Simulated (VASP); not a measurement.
# Atomic motion in the optical modes of SnS₂

Berndtite-2T (SnS₂), trigonal, space group P3̄m1 (No. 164), with a = 3.636 Å and c = 5.701 Å. Drawn are two of the zone-centre modes. The arrows give direction and relative size of each atom's displacement. Modes computed with LDA in VASP (14 × 14 × 8 k-points), at the computed lattice constants.

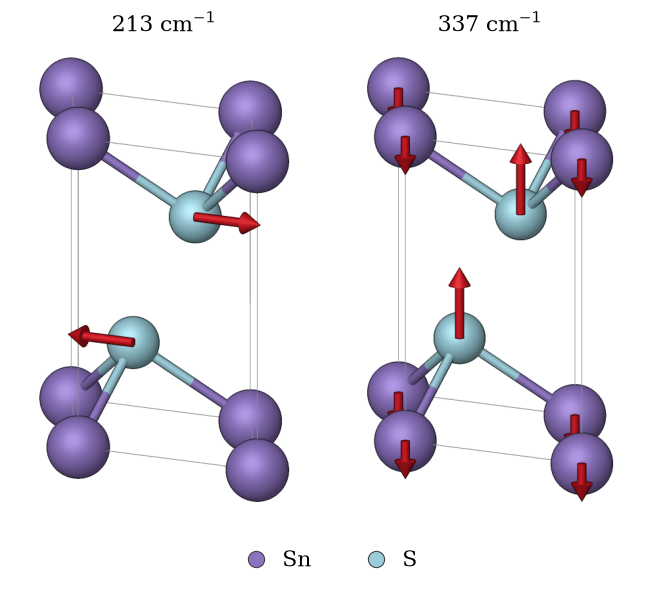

- The mode at 213 cm⁻¹ is twofold, so the motion can also point elsewhere; in it the Sn atom stays at rest and the S atoms move. It absorbs no infrared light.
- The mode at 337 cm⁻¹: S has 65 % of the kinetic energy.
- For polar vibrations these are the transverse frequencies; the longitudinal partner, which the crystal's own electric field lifts, lies higher.

Run time: 14 min on 2 MPI ranks of Intel Xeon Platinum 8488C (Sapphire Rapids), shared host (VASP, DFPT phonons and dielectric response, LDA, SnS2, 3 atoms, k-mesh 14×14×8, cutoff 400 eV).
